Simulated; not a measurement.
# How MgO (Periclase) absorbs and reflects light

Aim: the dielectric function of MgO (Periclase), and the optical constants that follow from it. The cell comes from an older database entry, whose edges can differ from later determinations, mostly by under a per cent.

Calculated with an electronic-structure code; DFT, PBE, plane-wave PAW, default files, scalar-relativistic, independent-particle optical response without local fields.

The database entry behind the starting cell differs from later determinations by our own check (about 0.1 % long), so it need not match the best structure at ambient conditions.

## Step 1: Starting point

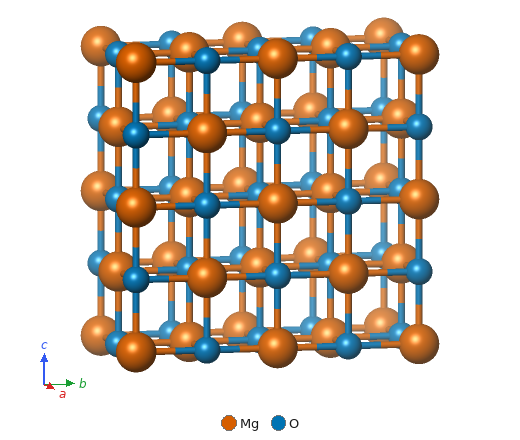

The starting structure, seen slightly off an axis (magnesium orange, oxygen blue). 1×2×2 cells are drawn. This picture shows the conventional cell, with its axes. Some periodic images of atoms are drawn too.

## Step 2: Ground state and bands

The self-consistent density comes first; it also tells whether there is a gap, which decides the occupations and the need for a Drude term.

This step: DFT, PBE, plane-wave PAW, default files, scalar-relativistic, ground state.

File input.yaml:

```yaml
crystal:
  lattice:
    - [0.0, 2.1085, 2.1085]
    - [2.1085, 0.0, 2.1085]
    - [2.1085, 2.1085, 0.0]
  atoms:
    - { symbol: Mg, position: [0.0, 0.0, 0.0] }
    - { symbol: O, position: [0.5, 0.5, 0.5] }
kpoints:
  mp_grid: { grid: [9, 9, 9] }
  band_path:
    path:
      - [[0.0, 0.0, 0.0], [0.5, 0.0, 0.5], [0.5, 0.25, 0.75], [0.375, 0.375, 0.75], [0.0, 0.0, 0.0], [0.5, 0.5, 0.5], [0.625, 0.25, 0.625], [0.5, 0.25, 0.75], [0.5, 0.5, 0.5], [0.375, 0.375, 0.75]]
      - [[0.625, 0.25, 0.625], [0.5, 0.0, 0.5]]
    npoints: 6
scf:
  occupations: { method: fermi_dirac, width: 0.05 }
  n_extra_bands: 6
hamiltonian:
  xc: pbe
  pseudopotentials: { kind: paw }
output:
  forces: true
  stress: true
  populations: true
  write_bands: true
  write_density: true
  write_potential: true
  elf: true
  volumetric_format: npy
```

Started as:

```bash
$ dft run input.yaml --threads 4 --pin off --max-ram 8192MiB --backend cpu --events-out ev --progress --plain --runs-dir out
```

Numbers of over 12 decimals in the logs are rounded to 6 here.

What it wrote:

```text
scf.n_extra_bands = 6 over 8 filled bands (N_el = 16.0): the run solves 14 bands
Engine: dft, x86_64-unknown-linux-gnu
Pseudopotentials: kind: paw
Pseudopotential: Mg, paw, valence charge 10, recommended cutoff 420 eV (normal), Mg.paw
Pseudopotential: O, paw, valence charge 6, recommended cutoff 420 eV (normal), O.paw
Functional definition: PBE
  parameter kappa = 0.804
  parameter beta = 0.066725
  exchange = pbe_x(kappa = kappa, mu = beta*pi^2/3)
  correlation = pbe_c(beta = beta)
Crystal: 2 atoms, lattice volume = 18.748 Å³
Basis set: ecut = 420 eV, 339 PW (Γ), exchange–correlation on 40×40×40 points (8 copies of the dense FFT grid, shifted against one another)
Bands: 14, of which v1, the nominal top of the filled ones, is band 8 counted from 1 (7 counted from 0)
Symmetry: 48 space group operations
Space group: Fm-3m (ITA 225), of the structure as read, at distance tolerance 2.7e-5 Å
k-points: 35 of 729
Non-local potential: Mg, projectors of the file, l = 0: 3, l = 1: 2, l = 2: 1
Non-local potential: O, projectors of the file, l = 0: 2, l = 1: 2, l = 2: 1
PAW form: soft (Blöchl's): semilocal exchange-correlation on the pseudo side does not see the compensation charge
PAW one-centre angular grid: Mg, 110 points (default); XC on 64 Gauss nodes
PAW one-centre angular grid: O, 110 points (default); XC on 64 Gauss nodes
Initial density: superposition of atomic densities (neutral atoms: chi_scale 0, normalization atom), corrected by the library's trained network
Initial wavefunctions: pseudopotential atomic-orbital guess
Functional: x = pbe(κ = 0.804, μ = 0.219515), c = pbe(β = 0.066725)
SCF iter   1: F=—  HF=-2494.132515 eV  |F-HF|=—  |Δ(HF+E_count)|=         —  Δρ=6.07e-4  dr2=1.32e-5  ethr=1.77e-3  ⟨swp⟩=5.5  Hψ=2674  notcnv=0  defer=12
preconditioner: auto → none  [insulator: Δε(μ)=4.708 eV  Ē_g=21.210 eV  σ=0.050 eV  W_gap=1.00  n_scr=8 (ndim 8)  ℏωp=24.3 eV  f_vac=0.000  D(μ)=0.00/eV (n_scr^D=0)  ε∞_Penn≈2.3]
SCF iter   2: F=—  HF=-2494.132764 eV  |F-HF|=—  |Δ(HF+E_count)|=   2.50e-4  Δρ=4.18e-4  dr2=1.52e-5  ethr=8.27e-8  ⟨swp⟩=3.1  Hψ=1196  notcnv=0  defer=23
SCF iter   3: F=—  HF=-2494.132781 eV  |F-HF|=—  |Δ(HF+E_count)|=   1.64e-5  Δρ=2.52e-4  dr2=4.90e-6  ethr=8.27e-8  ⟨swp⟩=1.3  Hψ=492  notcnv=0  defer=23
SCF iter   4: F=—  HF=-2494.132800 eV  |F-HF|=—  |Δ(HF+E_count)|=   1.94e-5  Δρ=5.41e-5  dr2=3.02e-7  ethr=3.06e-8  ⟨swp⟩=2.0  Hψ=594  notcnv=0  defer=23
iter 5 did not close the SCF: its close was put off for the readings that it lacked (scf_convergence_deferred on its scf_iter line)
SCF iter   5: F=-2494.132800 eV  HF=-2494.132800 eV  |F-HF|=3.00e-8  |Δ(HF+E_count)|=   7.69e-8  Δρ=1.68e-5  dr2=3.05e-8  ethr=1.89e-9  ⟨swp⟩=2.2  Hψ=666  notcnv=0  defer=23
SCF iter   6: F=-2494.132800 eV  HF=-2494.132800 eV  |F-HF|=5.82e-9  |Δ(HF+E_count)|=   1.00e-8  Δρ=7.06e-6  dr2=5.73e-9  ethr=1.90e-10  ⟨swp⟩=7.6  Hψ=2716  notcnv=0
SCF 1 converged in 6 iterations: F = -2494.132800 eV  dr2 = 5.73e-9
  greatest PAW one-centre occupation: 1.000 electrons in one spin orbital (limit 2), on the Mg atom at site 0 (counted from 0), in its partial waves of l = 0
NSCF: frozen V_eff on 62 k-points
SCF converged after 6 iterations
Free energy (F): -2494.132800 eV
Harris-Foulkes:  -2494.132800 eV  (|F-HF|=5.82e-9)
Internal energy: -2494.132800 eV  (E = F + TS)
E sigma→0 (E₀):  -2494.132800 eV
Fermi energy:    10.495237 eV
--- Per-component energies (eV) ---
  E_band       = -293.272354
  E_kinetic    = 255.748189
  E_local      = -1604.634606  (includes V_loc(G=0)·N_el)
  E_nonlocal   = 142.808298
  E_hartree    = 555.153866
  E_xc         = -105.259716
  E_vxc        = -134.890028  (∫ρ·V_xc dr)
  E_paw        = -450.094475  (= ΣΔE_a)
  E_vpaw       = -62.612380  (= ΣTr[D̂ρ^β])
  E_aug_tail   = 0.002520  (compensation charges beyond the density's cutoff)
  E_ewald      = -1287.856876
  E_smearing   = -0.000000  (= −TS)
  E_closure    = 0.000000  (closes the sum)
  Σ components = -2494.132800   (vs F -2494.132800, Δ=0.00e0)
--- Forces (eV/Å), atoms counted from 1 ---
  atom   1  Mg    -0.00000000     0.00000000     0.00000000
  atom   2  O      0.00000000    -0.00000000     0.00000000
  max |Σ_I F_I| component: 2.02e-29 eV/Å
--- Stress (GPa, compression-positive) ---
        4.094653       0.000000       0.000000
        0.000000       4.094653       0.000000
        0.000000       0.000000       4.094653
  P = ⅓ Tr σ = 4.0947 GPa (40.947 kbar)
--- Band table (eV; the first three rows and the last of 35) ---
  k-point 0: bands = [... 4 lower, -9.1430, 8.0914, 8.0914, 8.0914, 12.8004, 23.8927, 23.8927, 23.8927, ... 2 higher]
  k-point 1: bands = [... 4 lower, -9.0098, 7.3124, 8.0095, 8.0095, 13.5518, 22.4452, 24.1806, 24.1806, ... 2 higher]
  k-point 2: bands = [... 4 lower, -8.6528, 5.8216, 7.8106, 7.8106, 14.8770, 20.8871, 24.6845, 24.6845, ... 2 higher]
  k-point 34: bands = [... 4 lower, -7.5773, 4.8564, 5.4501, 6.4899, 19.4185, 19.6656, 20.3668, 23.9849, ... 2 higher]
--- Löwdin populations: 2 sites ---
  site symbol       q [e]
     0     Mg      8.4652
     1      O      7.3898
  spilling = 0.009066 (of n_electrons = 16.000000)
```

Elapsed: 0.37 s, on 4 threads of Intel Xeon Platinum 8488C (Sapphire Rapids), shared host; peak memory 0.3 GiB; 0.98 s of CPU time.

In the SCF lines HF is the Harris–Foulkes energy and dr2 the Hartree energy of the density residual, in eV; the loop may stop once dr2 is under the threshold and the program's other checks hold. Hψ counts applications of the Hamiltonian.

Numbers from this step:

| Item | Value |
| --- | --- |
| free energy | -2494.1328 eV |
| Fermi energy | 10.50 eV |
| gap by band count | 4.709 eV |
| electrons | 16 |
| symmetry operations | 48 |
| pressure | 4.095 GPa |
| gap on the k-mesh | 4.709 eV |
| volume | 18.75 Å³ |
| gap on the path | 4.709 eV |
| least direct gap on the path | 4.709 eV |

There is a gap, 4.71 eV on the path, so no carriers' term is needed. The cell is left with a pressure of 4.1 GPa, as it stands unrelaxed at this level.

The electronic bands at the labelled points (eV, zero at the Fermi level; v1 is the highest filled band, c1 the lowest empty one):

| point | v3 | v2 | v1 | c1 | c2 | c3 | c4 |
| --- | --- | --- | --- | --- | --- | --- | --- |
| Γ | -2.40 | -2.40 | -2.40 | 2.31 | 13.40 | 13.40 | 13.40 |
| X | -6.44 | -3.74 | -3.74 | 6.74 | 7.55 | 10.67 | 16.54 |
| W | -5.33 | -5.33 | -4.16 | 9.23 | 9.23 | 9.74 | 13.09 |
| K | -5.86 | -5.09 | -3.54 | 7.69 | 9.35 | 10.11 | 15.70 |
| Γ | -2.40 | -2.40 | -2.40 | 2.31 | 13.40 | 13.40 | 13.40 |
| L | -6.99 | -3.05 | -3.05 | 5.49 | 10.17 | 13.91 | 13.91 |
| U | -5.86 | -5.09 | -3.54 | 7.69 | 9.35 | 10.11 | 15.70 |
| W | -5.33 | -5.33 | -4.16 | 9.23 | 9.23 | 9.74 | 13.09 |
| L | -6.99 | -3.05 | -3.05 | 5.49 | 10.17 | 13.91 | 13.91 |
| K | -5.86 | -5.09 | -3.54 | 7.69 | 9.35 | 10.11 | 15.70 |
| jump to U | -5.86 | -5.09 | -3.54 | 7.69 | 9.35 | 10.11 | 15.70 |
| X | -6.44 | -3.74 | -3.74 | 6.74 | 7.55 | 10.67 | 16.54 |

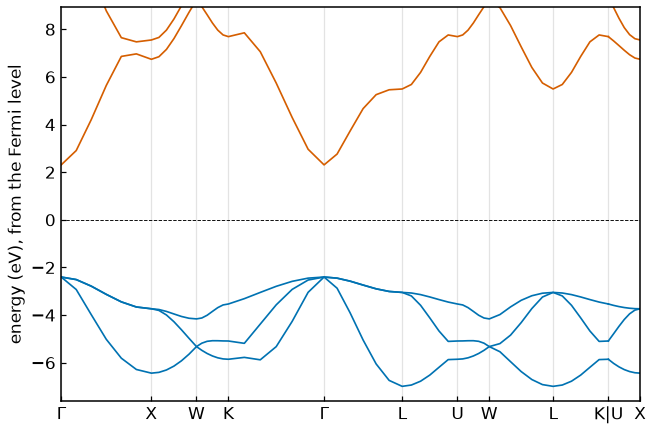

Electronic bands along the path; lines of filled and empty bands in two colours.

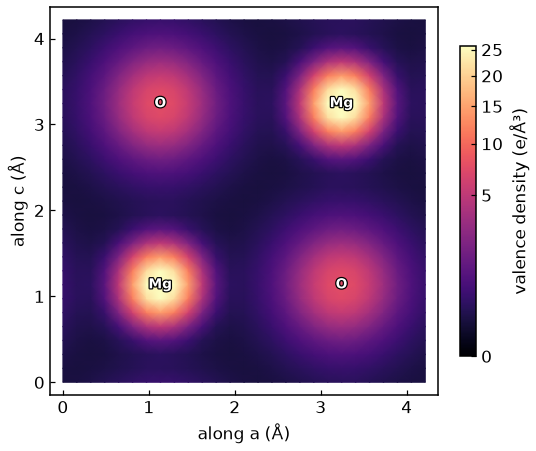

Valence density in the ac plane of the conventional cell at fractional y = 0.000, with atoms of Mg and O within 0.2 Å of it. It is the smooth field of the valence electrons, not physical close to the nuclei. The map starts off the cell's origin, so that atoms lie inside it. The colour scale is stretched toward low values.

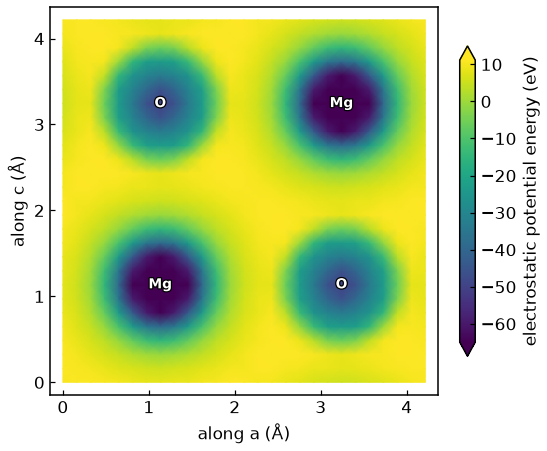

Electrostatic potential energy in the ac plane of the conventional cell at fractional y = 0.000, with atoms of Mg and O within 0.2 Å of it. With pseudopotentials it is smooth inside the atoms' cores, unlike the true potential. The map starts off the cell's origin, so that atoms lie inside it.

## Step 3: Spectrum

The spectrum is a sum over vertical transitions between filled and empty bands at the fixed density, so many empty bands are needed.

This step: DFT, PBE, plane-wave PAW, default files, scalar-relativistic, independent-particle optical response without local fields.

input.yaml, the sections that differ from step 2:

```yaml
kpoints:
  mp_grid: { grid: [9, 9, 9] }
scf:
  occupations: { method: fixed }
output:
  optics:
    e_range: [0, 22]
    de: 0.05
    sigma: 0.2
    nscf_kmesh: { grid: [14, 14, 14] }
    bands: { spectra_wanted_up_to: 22 }
# crystal, hamiltonian: as in step 2
```

What it wrote:

```text
[...]
Crystal: 2 atoms, lattice volume = 18.748 Å³
Basis set: ecut = 420 eV, 339 PW (Γ)
Bands: 12, of which v1, the nominal top of the filled ones, is band 8 counted from 1 (7 counted from 0)
Symmetry: 48 space group operations
[...]
k-points: 35 of 729
[...]
SCF iter   1: F=—  HF=-2494.132749 eV  |F-HF|=—  |Δ(HF+E_count)|=         —  Δρ=5.62e-4  dr2=6.39e-6  ethr=1.77e-3  ⟨swp⟩=4.6  Hψ=2189  notcnv=0  defer=57
[...]
SCF iter   7: F=-2494.132838 eV  HF=-2494.132838 eV  |F-HF|=0.00e0  |Δ(HF+E_count)|=  2.73e-11  Δρ=1.56e-7  dr2=1.79e-12  ethr=1.00e-12  ⟨swp⟩=3.7  Hψ=1809  notcnv=0
SCF 1 converged in 7 iterations: F = -2494.132838 eV  dr2 = 1.79e-12
[...]
NSCF: frozen V_eff on 104 k-points
[...]
output.optics: what the bands over the 21 summed would add to eps1, eps2 and the energy-loss function is held between a lower and an upper bound (6 Lanczos steps). eps1, eps2 and their loss function (loss_summed_bands) are given on every row as the summed bands alone make them. Along an axis, on a row where the two bounds hold the loss function to about 1 % of the greater of itself and 0.5 % of |1/eps|, its cell (loss_completed) is given, with the completed eps1 and eps2 that it is formed of (a cell that is left empty reads nan in the table and null in the record). The two bounds hold it so along every axis on all 441 rows up to 22.000 eV. [rest of the remark cut]
SCF converged after 7 iterations
Free energy (F): -2494.132838 eV
[...]
Internal energy: -2494.132838 eV  (E = F + TS)
E sigma→0 (E₀):  -2494.132838 eV
Fermi energy:    8.091387 eV
[...]
--- Band table (eV; the first three rows and the last of 35) ---
  k-point 0: bands = [... 4 lower, -9.1430, 8.0914, 8.0914, 8.0914, 12.8005, 23.8928, 23.8928, 23.8928]
  k-point 1: bands = [... 4 lower, -9.0098, 7.3124, 8.0095, 8.0095, 13.5519, 22.4453, 24.1807, 24.1807]
  k-point 2: bands = [... 4 lower, -8.6527, 5.8216, 7.8106, 7.8106, 14.8772, 20.8873, 24.6846, 24.6846]
  k-point 34: bands = [... 4 lower, -7.5773, 4.8564, 5.4501, 6.4899, 19.4186, 19.6657, 20.3668, 23.9850]
```

Run time: 2.5 s. Hardware: 4 threads; peak memory 0.59 GiB.

Numbers from this step:

* electronic dielectric constant ε∞, mean over x, y and z (by symmetry where fewer were run): 3.263
* absorption onset, first axis (α over 10⁴ cm⁻¹, or the direct gap if that lies higher): 4.709 eV
* main peak of Im epsilon, first axis: 11.06 eV
* least direct gap on the mesh: 4.709 eV
* bands summed: 21
* spectra valid up to: 35.19 eV
* program's estimate of the k-sum error in Im epsilon: 0.09 %
* electrons in the f-sum: 7.570

The Im ε, any direction has structure finer than the step of the table below, so its rows give means over 1 eV, whole bins alone (the curve runs from 0 to 22 eV). Peaks (eV: height): 8.8: 3.60, 11.1: 5.83, 15.2: 3.93.

Im ε, any direction against photon energy; means over each step:

| photon energy (eV) | Im ε, any direction |
| --- | --- |
| 3 | 0 |
| 4 | 9.3e-4 |
| 5 | 0.440 |
| 6 | 0.951 |
| 7 | 1.26 |
| 8 | 1.96 |
| 9 | 3.35 |
| 10 | 2.88 |
| 11 | 5.02 |
| 12 | 3.38 |
| 13 | 2.58 |
| 14 | 2.41 |
| 15 | 3.36 |
| 16 | 2.74 |
| 17 | 2.37 |
| 18 | 2.28 |
| 19 | 0.950 |
| 20 | 0.638 |
| 21 | 0.811 |

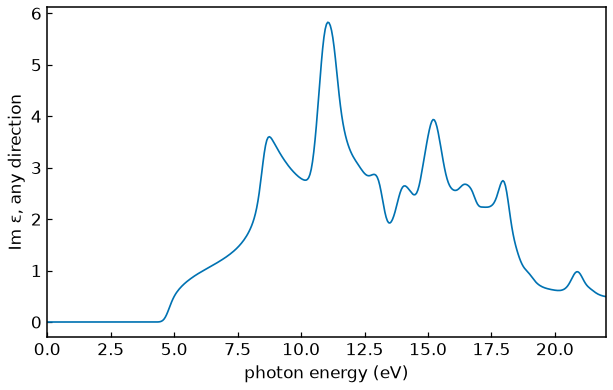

Im ε, any direction, plotted against photon energy.

The Re ε, any direction by photon energy:

| photon energy (eV) | Re ε, any direction |
| --- | --- |
| 0 | 3.26 |
| 1 | 3.28 |
| 2 | 3.35 |
| 3 | 3.49 |
| 4 | 3.76 |
| 5 | 4.35 |
| 6 | 4.23 |
| 7 | 4.33 |
| 8 | 4.81 |
| 9 | 3.59 |
| 10 | 3.35 |
| 11 | 2.92 |
| 12 | 0.710 |
| 13 | 0.676 |
| 14 | 1.46 |
| 15 | 1.52 |
| 16 | 0.0602 |
| 17 | -0.212 |
| 18 | -0.797 |
| 19 | -0.786 |
| 20 | -0.163 |
| 21 | -0.141 |
| 22 | 0.00914 |

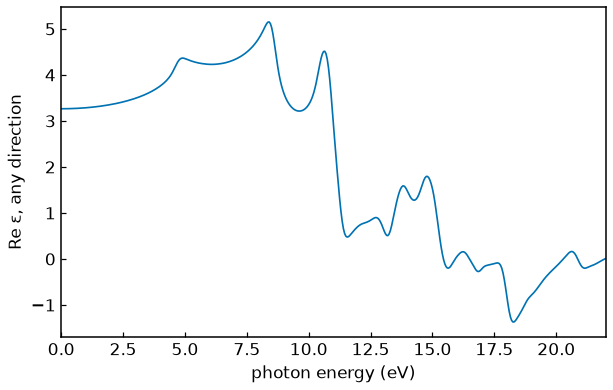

Re ε, any direction, plotted against photon energy.

The reflectivity at normal incidence, any direction has structure finer than the step of the table below, so its rows give means over 1 eV, whole bins alone (the curve runs from 0 to 22 eV). Peaks (eV: height): 11.3: 28.3, 15.5: 26.4, 18.6: 43.6, 21.2: 24.7.

Reflectivity at normal incidence, any direction against photon energy; means over each step:

| photon energy (eV) | reflectivity at normal incidence, any direction (%) |
| --- | --- |
| 1 | 8.35 |
| 2 | 8.63 |
| 3 | 9.18 |
| 4 | 10.3 |
| 5 | 12.3 |
| 6 | 12.7 |
| 7 | 13.5 |
| 8 | 16.2 |
| 9 | 18.1 |
| 10 | 16.0 |
| 11 | 25.3 |
| 12 | 21.4 |
| 13 | 16.8 |
| 14 | 13.4 |
| 15 | 19.8 |
| 16 | 22.9 |
| 17 | 23.2 |
| 18 | 31.9 |
| 19 | 40.9 |
| 20 | 25.0 |
| 21 | 19.7 |

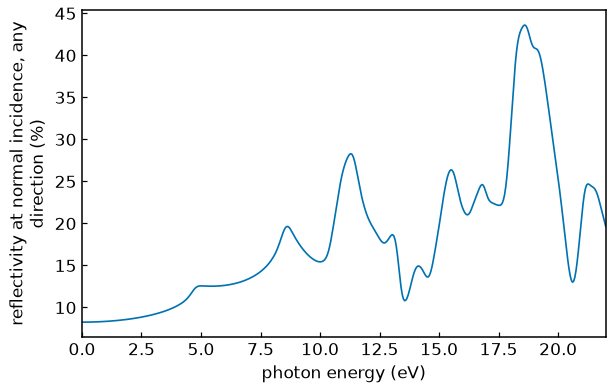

Reflectivity at normal incidence, any direction, plotted against photon energy.

The loss function −Im 1/ε at q → 0, any direction has structure finer than the step of the table below, so its rows give means over 1 eV, whole bins alone (the curve runs from 0 to 22 eV). Peaks (eV: height): 20.2: 1.62.

Table of loss function −Im 1/ε at q → 0, any direction by energy loss; means over each step:

| energy loss (eV) | loss function −Im 1/ε at q → 0, any direction |
| --- | --- |
| 4 | 5.8e-5 |
| 5 | 0.0232 |
| 6 | 0.0504 |
| 7 | 0.0613 |
| 8 | 0.0707 |
| 9 | 0.133 |
| 10 | 0.141 |
| 11 | 0.146 |
| 12 | 0.286 |
| 13 | 0.360 |
| 14 | 0.311 |
| 15 | 0.255 |
| 16 | 0.367 |
| 17 | 0.422 |
| 18 | 0.373 |
| 19 | 0.655 |
| 20 | 1.42 |
| 21 | 1.21 |

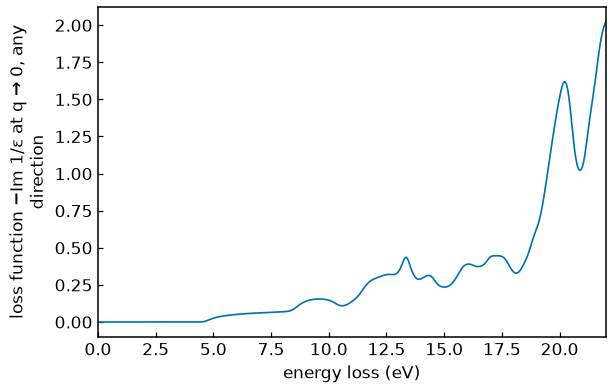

Loss function −Im 1/ε at q → 0, any direction, plotted against energy loss.

The refractive index n and extinction k by photon energy:

| photon energy (eV) | n | k |
| --- | --- | --- |
| 0 | 1.81 | 0 |
| 1 | 1.81 | 0 |
| 2 | 1.83 | 0 |
| 3 | 1.87 | 0 |
| 4 | 1.94 | 0 |
| 5 | 2.09 | 0.119 |
| 6 | 2.07 | 0.231 |
| 7 | 2.10 | 0.297 |
| 8 | 2.23 | 0.406 |
| 9 | 2.07 | 0.828 |
| 10 | 1.96 | 0.710 |
| 11 | 2.17 | 1.33 |
| 12 | 1.42 | 1.15 |
| 13 | 1.34 | 1.05 |
| 14 | 1.49 | 0.878 |
| 15 | 1.65 | 1.09 |
| 16 | 1.15 | 1.12 |
| 17 | 1.01 | 1.11 |
| 18 | 1.01 | 1.35 |
| 19 | 0.466 | 1.00 |
| 20 | 0.488 | 0.633 |
| 21 | 0.632 | 0.735 |
| 22 | 0.502 | 0.493 |

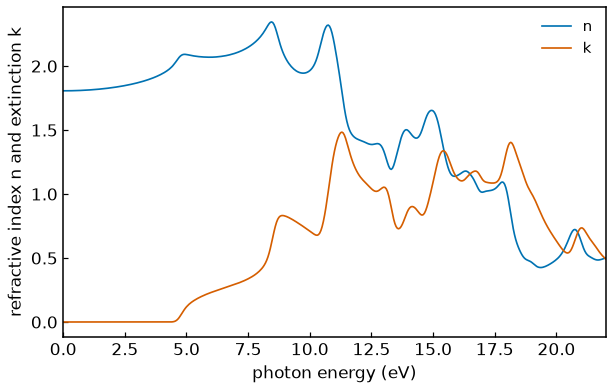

Refractive index n and extinction k, plotted against photon energy.

From ε follow the optical constants at some laser and lamp lines:

| wavelength (nm) | n | k | R (%) | 1/α |
| --- | --- | --- | --- | --- |
| 1550 | 1.81 | 0.000 | 8.3 | over 1 mm |
| 1064 | 1.81 | 0.000 | 8.4 | over 1 mm |
| 800 | 1.82 | 0.000 | 8.5 | over 1 mm |
| 633 | 1.83 | 0.000 | 8.6 | over 1 mm |
| 365 | 1.89 | 0.000 | 9.5 | over 1 mm |
| 308 | 1.94 | 0.000 | 10.2 | over 1 mm |
| 193 | 2.08 | 0.259 | 12.9 | 59 nm |

Rows near the edge hang on the gap, which this functional as a rule makes too small, and phonon-assisted absorption is left out.

A film 1 µm thick would pass 84 % of daylight and look colourless in transmission (x = 0.313, y = 0.330).

The f-sum over the summed bands holds 7.6 of the cell's 16 electrons outside the frozen cores, 10 of which lie in bands more than 12 eV below the Fermi level, whose transitions come at higher energies. Up to 22 eV the strength has a mean oscillator energy of 12.2 eV, close to the main peak.

(Part 1 of 2 ends here.)

[Logs are printed without paths, hosts, clocks, repeated set-up lines and the standing remarks that a program may print on its own settings, such as how far it seeks lower states.]

[Hosts, paths, dates, database ids (printed as entryN), source tags and the programs' standing remarks are cut or masked in the printed files.]
